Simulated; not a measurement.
**Geometry relaxation of Rh (part 1 of 2)**

The run: geometry relaxation of Rh (4 atoms in the cell). Method and program: DFT LDA, scalar-relativistic, plane waves, PAW, no spin polarisation.

The structure derives from a Materials Project entry. It belongs to a series of runs on one base structure; here: relaxed at 18 GPa. Figures and captions count atoms from 1; the log counts them from 0 in places.

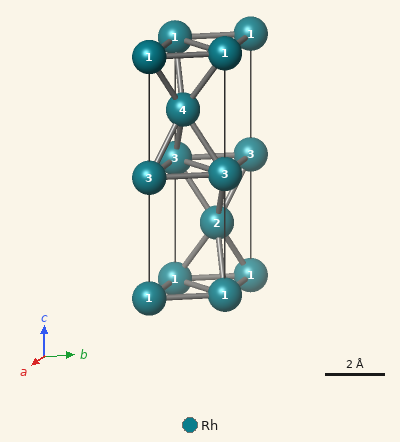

Figure 1. The input geometry (ball-and-stick view of the cell of the calculation, seen slightly off an axis; atoms are numbered from 1 in the order of the input).

## Input
```yaml
crystal:
  lattice:
    - [2.6413085695, 0.0, 0.0]
    - [-1.3206542847, 2.2874403204, 0.0]
    - [0.0, 0.0, 8.6108402175]
  atoms:
    - { symbol: Rh, position: [0.0, 0.0, 0.0] }
    - { symbol: Rh, position: [0.3333333333, 0.6666666667, 0.25] }
    - { symbol: Rh, position: [0.0, 0.0, 0.5] }
    - { symbol: Rh, position: [0.6666666667, 0.3333333333, 0.75] }
basis:
  ecutwfc: 420
kpoints:
  mp_grid: { grid: [18, 18, 6] }
hamiltonian:
  xc: lda
scf:
  occupations: { method: fermi_dirac, width: 0.15 }
output:
  forces: true
  stress: true
  eigenvalues: true
  write_density: true
  write_potential: true
  elf: true
  volumetric_format: npy
relax:
  adjacent_minimum: "off"
  f_tol: 0.001
  max_steps: 60
  cell: { stress_tol: 0.02, p_target: 18.0 }
```

Run on 1 thread of Intel Xeon @ 2.50GHz (Skylake/Cascade Lake), 64 GiB of memory available, shared host.

Launched with:
```bash
dft run input.yaml --threads 1 --pin off --max-ram 3072MiB --backend cpu --events-out ev --progress --plain --runs-dir out
```

## What the program printed
```
band count auto-derived: 42 (N_el = 68.0; filled up to band 34; 41 by the electrons, moments and atoms)
Engine: dft, x86_64-unknown-linux-gnu
Pseudopotentials: kind: paw
Pseudopotential: Rh, paw, valence charge 17, recommended cutoff 420 eV (normal), Rh.paw
Functional definition: SPW92
  exchange = slater_x
  correlation = pw_c
Crystal: 4 atoms, lattice volume = 52.025 Å³
Basis set: ecut = 420 eV, 1031 PW (Γ)
Bands: 42, of which v1, the nominal top of the filled ones, is band 34 counted from 1 (33 counted from 0)
Symmetry: 24 space group operations
Space group: P63/mmc (ITA 194), of the structure as read, at distance tolerance 3.7e-5 Å
k-points: 148 of 1944
Non-local potential: Rh, projectors of the file, l = 0: 3, l = 1: 2, l = 2: 2, l = 3: 1
PAW form: soft (Blöchl's): semilocal exchange-correlation on the pseudo side does not see the compensation charge
PAW frozen core: Rh, regenerated for the run's functional, and the local potential with it (the file was generated under x = pbe(κ = 0.804, μ = 0.2195149727645171), c = pbe(β = 0.06672455060314922))
PAW one-centre angular grid: Rh, 590 points (default); XC on 64 Gauss nodes
Initial density: superposition of atomic densities (neutral atoms: chi_scale 0, normalization atom), corrected by the library's trained network
Initial wavefunctions: pseudopotential atomic-orbital guess
Functional: x = slater, c = lda
SCF iter   1: F=—  HF=-25114.697974 eV  |F-HF|=—  |Δ(HF+E_count)|=         —  Δρ=1.20e-2  dr2=4.02e-2  ethr=1.77e-3  ⟨swp⟩=5.7  Hψ=21646  notcnv=0  defer=16
preconditioner: auto → Kerker (q_TF=auto, 2.853 Å⁻¹)  [metal: Δε(μ)=0.011 eV  Ē_g=7.997 eV  σ=0.150 eV  W_gap=0.02  n_scr=24 (ndim 8)  ℏωp=30.9 eV  f_vac=0.000  D(μ)=5.24/eV (n_scr^D=64)]
SCF iter   2: F=—  HF=-25114.692543 eV  |F-HF|=—  |Δ(HF+E_count)|=   5.43e-3  Δρ=6.15e-3  dr2=9.01e-3  ethr=5.92e-5  ⟨swp⟩=2.4  Hψ=9760  notcnv=0  defer=17
SCF iter   3: F=—  HF=-25114.689915 eV  |F-HF|=—  |Δ(HF+E_count)|=   2.63e-3  Δρ=7.73e-4  dr2=9.95e-5  ethr=1.32e-5  ⟨swp⟩=2.0  Hψ=8617  notcnv=0  defer=17
SCF iter   4: F=—  HF=-25114.689917 eV  |F-HF|=—  |Δ(HF+E_count)|=   1.70e-6  Δρ=1.01e-4  dr2=4.31e-6  ethr=1.46e-7  ⟨swp⟩=2.3  Hψ=10817  notcnv=0  defer=17
SCF iter   5: F=—  HF=-25114.689916 eV  |F-HF|=—  |Δ(HF+E_count)|=   4.47e-7  Δρ=2.71e-5  dr2=2.71e-7  ethr=6.34e-9  ⟨swp⟩=2.4  Hψ=10109  notcnv=0  defer=17
SCF iter   6: F=-25114.689916 eV  HF=-25114.689916 eV  |F-HF|=7.76e-9  |Δ(HF+E_count)|=   4.42e-8  Δρ=3.59e-6  dr2=1.12e-8  ethr=1.47e-10  ⟨swp⟩=8.7  Hψ=37496  notcnv=0
SCF 1 converged in 6 iterations: F = -25114.689916 eV  dr2 = 1.12e-8
  greatest PAW one-centre occupation: 1.000 electrons in one spin orbital (limit 2), on the Rh atom at site 2 (counted from 0), in its partial waves of l = 0
relax step   1: F+E_penalty+E_count = -25114.68991615 eV  Δ(F+E_penalty+E_count) = +0.000e0 eV  max|allowed force component| = 4.973e-17 eV/Å  Δτ_max = 0.0000 Å  P = +7.000 GPa  Ω = 52.025 Å³  (6 SCF iters, dr2 threshold 1.00e-7 eV, accepted)
Crystal: 4 atoms, lattice volume = 49.005 Å³
Basis set: ecut = 420 eV, 959 PW (Γ)
Initial density: handed on by an earlier stage of this run
Initial wavefunctions: those handed on with the density
iter 1 solved again at ethr=1.17e-5 eV; its pass at ethr=3.10e-3 eV (dr2=7.95e-3 eV) is discarded
SCF iter   1: F=—  HF=-25114.348727 eV  |F-HF|=—  |Δ(HF+E_count)|=         —  Δρ=5.07e-3  dr2=8.56e-3  ethr=1.17e-5  ⟨swp⟩=2.0  Hψ=30901  notcnv=0
preconditioner: auto → Kerker (q_TF=auto, 2.881 Å⁻¹)  [metal: Δε(μ)=0.003 eV  Ē_g=8.573 eV  σ=0.150 eV  W_gap=0.00  n_scr=12 (ndim 8)  ℏωp=31.8 eV  f_vac=0.000  D(μ)=4.73/eV (n_scr^D=64)]
SCF iter   2: F=—  HF=-25114.347171 eV  |F-HF|=—  |Δ(HF+E_count)|=   1.56e-3  Δρ=2.83e-3  dr2=2.31e-3  ethr=1.17e-5  ⟨swp⟩=1.4  Hψ=7290  notcnv=0
SCF iter   3: F=—  HF=-25114.346708 eV  |F-HF|=—  |Δ(HF+E_count)|=   4.63e-4  Δρ=4.17e-4  dr2=3.51e-5  ethr=3.40e-6  ⟨swp⟩=2.1  Hψ=8526  notcnv=0
SCF iter   4: F=—  HF=-25114.346705 eV  |F-HF|=—  |Δ(HF+E_count)|=   3.43e-6  Δρ=5.38e-5  dr2=8.01e-7  ethr=5.17e-8  ⟨swp⟩=2.2  Hψ=10046  notcnv=0
iter 5 did not close the SCF: its close was put off for the readings that it lacked (scf_convergence_deferred on its scf_iter line)
SCF iter   5: F=-25114.346705 eV  HF=-25114.346705 eV  |F-HF|=4.82e-8  |Δ(HF+E_count)|=   1.49e-7  Δρ=1.57e-5  dr2=1.00e-7  ethr=1.18e-9  ⟨swp⟩=2.1  Hψ=7818  notcnv=0
SCF iter   6: F=-25114.346705 eV  HF=-25114.346705 eV  |F-HF|=3.61e-9  |Δ(HF+E_count)|=   2.13e-8  Δρ=4.49e-6  dr2=6.73e-9  ethr=1.47e-10  ⟨swp⟩=5.8  Hψ=37982  notcnv=0
SCF 2 converged in 6 iterations: F = -25114.346705 eV  dr2 = 6.73e-9
  greatest PAW one-centre occupation: 1.000 electrons in one spin orbital (limit 2), on the Rh atom at site 0 (counted from 0), in its partial waves of l = 0
relax step   2: F+E_penalty+E_count = -25114.34670499 eV  Δ(F+E_penalty+E_count) = +3.432e-1 eV  max|allowed force component| = 4.626e-17 eV/Å  Δτ_max = 0.0000 Å  P = +30.981 GPa  Ω = 49.005 Å³  energy of the carried Pulay correction = +1.948e-3 eV  (6 SCF iters, dr2 threshold 4.00e-7 eV, rejected (line search))
Crystal: 4 atoms, lattice volume = 50.595 Å³
Basis set: ecut = 420 eV, 1019 PW (Γ)
iter 1 solved again at ethr=2.61e-6 eV; its pass at ethr=3.10e-3 eV (dr2=1.77e-3 eV) is discarded
SCF iter   1: F=—  HF=-25114.583924 eV  |F-HF|=—  |Δ(HF+E_count)|=         —  Δρ=2.63e-3  dr2=2.34e-3  ethr=2.61e-6  ⟨swp⟩=2.3  Hψ=30866  notcnv=0
preconditioner: auto → Kerker (q_TF=auto, 2.866 Å⁻¹)  [metal: Δε(μ)=0.009 eV  Ē_g=8.258 eV  σ=0.150 eV  W_gap=0.01  n_scr=12 (ndim 8)  ℏωp=31.3 eV  f_vac=0.000  D(μ)=5.03/eV (n_scr^D=64)]
SCF iter   2: F=—  HF=-25114.583529 eV  |F-HF|=—  |Δ(HF+E_count)|=   3.95e-4  Δρ=1.49e-3  dr2=6.61e-4  ethr=2.61e-6  ⟨swp⟩=2.1  Hψ=8647  notcnv=0
SCF iter   3: F=—  HF=-25114.583412 eV  |F-HF|=—  |Δ(HF+E_count)|=   1.17e-4  Δρ=2.03e-4  dr2=8.49e-6  ethr=9.73e-7  ⟨swp⟩=2.0  Hψ=8335  notcnv=0
SCF iter   4: F=—  HF=-25114.583409 eV  |F-HF|=—  |Δ(HF+E_count)|=   3.23e-6  Δρ=2.89e-5  dr2=2.75e-7  ethr=1.25e-8  ⟨swp⟩=2.4  Hψ=10924  notcnv=0
SCF iter   5: F=—  HF=-25114.583411 eV  |F-HF|=—  |Δ(HF+E_count)|=   2.32e-6  Δρ=6.65e-6  dr2=1.73e-8  ethr=4.04e-10  ⟨swp⟩=2.0  Hψ=7048  notcnv=0
SCF iter   6: F=—  HF=-25114.583411 eV  |F-HF|=—  |Δ(HF+E_count)|=   3.14e-9  Δρ=1.68e-6  dr2=9.71e-10  ethr=2.54e-11  ⟨swp⟩=2.3  Hψ=10453  notcnv=0
SCF iter   7: F=—  HF=-25114.583411 eV  |F-HF|=—  |Δ(HF+E_count)|=  1.75e-10  Δρ=2.27e-7  dr2=1.68e-11  ethr=1.43e-12  ⟨swp⟩=2.3  Hψ=9699  notcnv=0
SCF iter   8: F=-25114.583411 eV  HF=-25114.583411 eV  |F-HF|=3.64e-12  |Δ(HF+E_count)|=    0.00e0  Δρ=4.87e-8  dr2=6.43e-13  ethr=1.00e-12  ⟨swp⟩=4.9  Hψ=24374  notcnv=0
SCF 3 converged in 8 iterations: F = -25114.583411 eV  dr2 = 6.43e-13
relax step   3: F+E_penalty+E_count = -25114.58341114 eV  Δ(F+E_penalty+E_count) = +1.065e-1 eV  max|allowed force component| = 5.898e-17 eV/Å  Δτ_max = 0.0000 Å  P = +17.339 GPa  Ω = 50.595 Å³  energy of the carried Pulay correction = +9.081e-4 eV  (8 SCF iters, accepted)
Crystal: 4 atoms, lattice volume = 50.506 Å³
iter 1 solved again at ethr=1.19e-8 eV; its pass at ethr=3.10e-3 eV (dr2=8.11e-6 eV) is discarded
SCF iter   1: F=—  HF=-25114.573661 eV  |F-HF|=—  |Δ(HF+E_count)|=         —  Δρ=1.50e-4  dr2=7.90e-6  ethr=1.19e-8  ⟨swp⟩=2.0  Hψ=25508  notcnv=0
preconditioner: auto → Kerker (q_TF=auto, 2.867 Å⁻¹)  [metal: Δε(μ)=0.009 eV  Ē_g=8.274 eV  σ=0.150 eV  W_gap=0.02  n_scr=12 (ndim 8)  ℏωp=31.4 eV  f_vac=0.000  D(μ)=5.00/eV (n_scr^D=64)]
SCF iter   2: F=—  HF=-25114.573659 eV  |F-HF|=—  |Δ(HF+E_count)|=   1.43e-6  Δρ=8.34e-5  dr2=2.11e-6  ethr=1.16e-8  ⟨swp⟩=1.0  Hψ=6216  notcnv=0
iter 3 did not close the SCF: its close was put off for the readings that it lacked (scf_convergence_deferred on its scf_iter line)
SCF iter   3: F=-25114.573659 eV  HF=-25114.573659 eV  |F-HF|=9.22e-9  |Δ(HF+E_count)|=   4.43e-7  Δρ=1.27e-5  dr2=3.91e-8  ethr=3.10e-9  ⟨swp⟩=2.1  Hψ=8038  notcnv=0
iter 4 did not close the SCF: its close was put off for the readings that it lacked (scf_convergence_deferred on its scf_iter line)
SCF iter   4: F=-25114.573659 eV  HF=-25114.573659 eV  |F-HF|=1.82e-11  |Δ(HF+E_count)|=   8.24e-9  Δρ=1.88e-6  dr2=1.03e-9  ethr=5.75e-11  ⟨swp⟩=2.2  Hψ=8265  notcnv=0
iter 5 did not close the SCF: its close was put off for the readings that it lacked (scf_convergence_deferred on its scf_iter line)
SCF iter   5: F=-25114.573659 eV  HF=-25114.573659 eV  |F-HF|=6.18e-11  |Δ(HF+E_count)|=  1.67e-10  Δρ=5.44e-7  dr2=1.18e-10  ethr=1.52e-12  ⟨swp⟩=2.0  Hψ=7902  notcnv=0
SCF iter   6: F=-25114.573659 eV  HF=-25114.573659 eV  |F-HF|=3.64e-12  |Δ(HF+E_count)|=  2.55e-11  Δρ=1.50e-7  dr2=7.41e-12  ethr=1.00e-12  ⟨swp⟩=4.9  Hψ=28255  notcnv=0
SCF 4 converged in 6 iterations: F = -25114.573659 eV  dr2 = 7.41e-12
relax step   4: F+E_penalty+E_count = -25114.57365892 eV  Δ(F+E_penalty+E_count) = +9.752e-3 eV  max|allowed force component| = 4.279e-17 eV/Å  Δτ_max = 0.0000 Å  P = +18.038 GPa  Ω = 50.506 Å³  energy of the carried Pulay correction = +9.653e-4 eV  (6 SCF iters, dr2 threshold 4.00e-7 eV, accepted)
Crystal: 4 atoms, lattice volume = 50.511 Å³
iter 1 solved again at ethr=3.50e-11 eV; its pass at ethr=3.10e-3 eV (dr2=2.38e-8 eV) is discarded
SCF iter   1: F=—  HF=-25114.574193 eV  |F-HF|=—  |Δ(HF+E_count)|=         —  Δρ=8.16e-6  dr2=2.34e-8  ethr=3.50e-11  ⟨swp⟩=2.0  Hψ=25518  notcnv=0
preconditioner: auto → Kerker (q_TF=auto, 2.867 Å⁻¹)  [metal: Δε(μ)=0.009 eV  Ē_g=8.273 eV  σ=0.150 eV  W_gap=0.02  n_scr=12 (ndim 8)  ℏωp=31.3 eV  f_vac=0.000  D(μ)=5.01/eV (n_scr^D=64)]
SCF iter   2: F=—  HF=-25114.574193 eV  |F-HF|=—  |Δ(HF+E_count)|=   4.23e-9  Δρ=4.52e-6  dr2=6.17e-9  ethr=3.44e-11  ⟨swp⟩=1.0  Hψ=6216  notcnv=0
iter 3 did not close the SCF: its close was put off for the readings that it lacked (scf_convergence_deferred on its scf_iter line)
SCF iter   3: F=-25114.574193 eV  HF=-25114.574193 eV  |F-HF|=3.64e-11  |Δ(HF+E_count)|=   1.31e-9  Δρ=7.01e-7  dr2=1.22e-10  ethr=9.07e-12  ⟨swp⟩=2.2  Hψ=8174  notcnv=0
iter 4 did not close the SCF: its close was put off for the readings that it lacked (scf_convergence_deferred on its scf_iter line)
SCF iter   4: F=-25114.574193 eV  HF=-25114.574193 eV  |F-HF|=7.28e-12  |Δ(HF+E_count)|=  1.82e-11  Δρ=1.00e-7  dr2=2.70e-12  ethr=1.00e-12  ⟨swp⟩=1.0  Hψ=6216  notcnv=0
iter 5 did not close the SCF: its close was put off for the readings that it lacked (scf_convergence_deferred on its scf_iter line)
SCF iter   5: F=-25114.574193 eV  HF=-25114.574193 eV  |F-HF|=3.64e-12  |Δ(HF+E_count)|=  3.64e-12  Δρ=3.54e-8  dr2=5.47e-13  ethr=1.00e-12  ⟨swp⟩=1.0  Hψ=6216  notcnv=0
iter 6 did not close the SCF: its close was put off for the readings that it lacked (scf_convergence_deferred on its scf_iter line)
SCF iter   6: F=-25114.574193 eV  HF=-25114.574193 eV  |F-HF|=3.64e-12  |Δ(HF+E_count)|=  7.28e-12  Δρ=1.01e-8  dr2=4.17e-14  ethr=1.00e-12  ⟨swp⟩=1.0  Hψ=6216  notcnv=0
SCF iter   7: F=-25114.574193 eV  HF=-25114.574193 eV  |F-HF|=7.28e-12  |Δ(HF+E_count)|=    0.00e0  Δρ=1.53e-9  dr2=8.09e-16  ethr=1.00e-12  ⟨swp⟩=2.5  Hψ=18269  notcnv=0
SCF 5 converged in 7 iterations: F = -25114.574193 eV  dr2 = 8.09e-16
relax step   5: F+E_penalty+E_count = -25114.57419325 eV  Δ(F+E_penalty+E_count) = -5.343e-4 eV  max|allowed force component| = 5.782e-17 eV/Å  Δτ_max = 0.0000 Å  P = +18.000 GPa  Ω = 50.511 Å³  energy of the carried Pulay correction = +9.622e-4 eV  (7 SCF iters, accepted)
Initial wavefunctions: pseudopotential atomic-orbital guess (no wavefunctions were taken with the density)
iter 1 solved again at ethr=7.85e-8 eV; its pass at ethr=3.10e-3 eV (dr2=5.34e-5 eV) is discarded
SCF iter   1: F=—  HF=-25114.573297 eV  |F-HF|=—  |Δ(HF+E_count)|=         —  Δρ=6.00e-5  dr2=1.44e-7  ethr=7.85e-8  ⟨swp⟩=3.2  Hψ=36402  notcnv=0
SCF iter   2: F=—  HF=-25114.573298 eV  |F-HF|=—  |Δ(HF+E_count)|=   1.43e-6  Δρ=3.09e-5  dr2=4.04e-8  ethr=2.12e-10  ⟨swp⟩=2.1  Hψ=11313  notcnv=0
SCF iter   3: F=—  HF=-25114.573298 eV  |F-HF|=—  |Δ(HF+E_count)|=   1.85e-8  Δρ=6.78e-7  dr2=5.69e-11  ethr=5.94e-11  ⟨swp⟩=2.0  Hψ=6808  notcnv=0
SCF iter   4: F=—  HF=-25114.573298 eV  |F-HF|=—  |Δ(HF+E_count)|=  3.64e-12  Δρ=1.88e-7  dr2=3.63e-12  ethr=1.00e-12  ⟨swp⟩=2.0  Hψ=9646  notcnv=0
iter 5 did not close the SCF: its close was put off for the readings that it lacked (scf_convergence_deferred on its scf_iter line)
SCF iter   5: F=-25114.573298 eV  HF=-25114.573298 eV  |F-HF|=0.00e0  |Δ(HF+E_count)|=  1.09e-11  Δρ=7.59e-8  dr2=1.59e-12  ethr=1.00e-12  ⟨swp⟩=1.0  Hψ=6216  notcnv=0
iter 6 did not close the SCF: its close was put off for the readings that it lacked (scf_convergence_deferred on its scf_iter line)
SCF iter   6: F=-25114.573298 eV  HF=-25114.573298 eV  |F-HF|=3.64e-12  |Δ(HF+E_count)|=  3.64e-12  Δρ=2.13e-8  dr2=1.25e-13  ethr=1.00e-12  ⟨swp⟩=1.0  Hψ=6216  notcnv=0
iter 7 did not close the SCF: its close was put off for the readings that it lacked (scf_convergence_deferred on its scf_iter line)
SCF iter   7: F=-25114.573298 eV  HF=-25114.573298 eV  |F-HF|=0.00e0  |Δ(HF+E_count)|=  3.64e-12  Δρ=6.72e-9  dr2=2.10e-14  ethr=1.00e-12  ⟨swp⟩=1.0  Hψ=6216  notcnv=0
iter 8 did not close the SCF: its close was put off for the readings that it lacked (scf_convergence_deferred on its scf_iter line)
SCF iter   8: F=-25114.573298 eV  HF=-25114.573298 eV  |F-HF|=3.64e-12  |Δ(HF+E_count)|=  3.64e-12  Δρ=5.59e-10  dr2=1.72e-16  ethr=1.00e-12  ⟨swp⟩=1.0  Hψ=6216  notcnv=0
SCF iter   9: F=-25114.573298 eV  HF=-25114.573298 eV  |F-HF|=3.64e-12  |Δ(HF+E_count)|=  3.64e-12  Δρ=2.31e-10  dr2=3.11e-17  ethr=1.00e-12  ⟨swp⟩=1.7  Hψ=14102  notcnv=0
SCF 6 converged in 9 iterations: F = -25114.573298 eV  dr2 = 3.11e-17
relax step   6: F+E_penalty+E_count = -25114.57329825 eV  Δ(F+E_penalty+E_count) = +8.950e-4 eV  max|allowed force component| = 5.782e-17 eV/Å  Δτ_max = 0.0000 Å  P = +17.988 GPa  Ω = 50.511 Å³  stress off target by 1.23e-2 GPa  SCF on the basis re-selected at this cell (its energy is not comparable with the rows above)  (9 SCF iters)
```

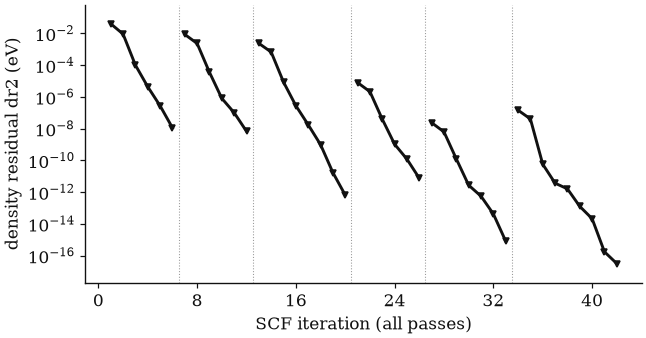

Figure 2. Convergence of the self-consistent field: density residual dr2 against the SCF iteration. The dotted lines part the SCF passes of the relaxation: geometry steps, rejected trials and re-solves on a re-selected basis. The 6 passes take 6 to 9 iterations each, 42 in all.

The LDA cell relaxation behind this (4 atoms in its input) took 1.8 min of wall time on one thread of Intel Xeon Platinum 8259CL (Skylake/Cascade Lake). The machine was shared, so the time is rough. The program was a development build.
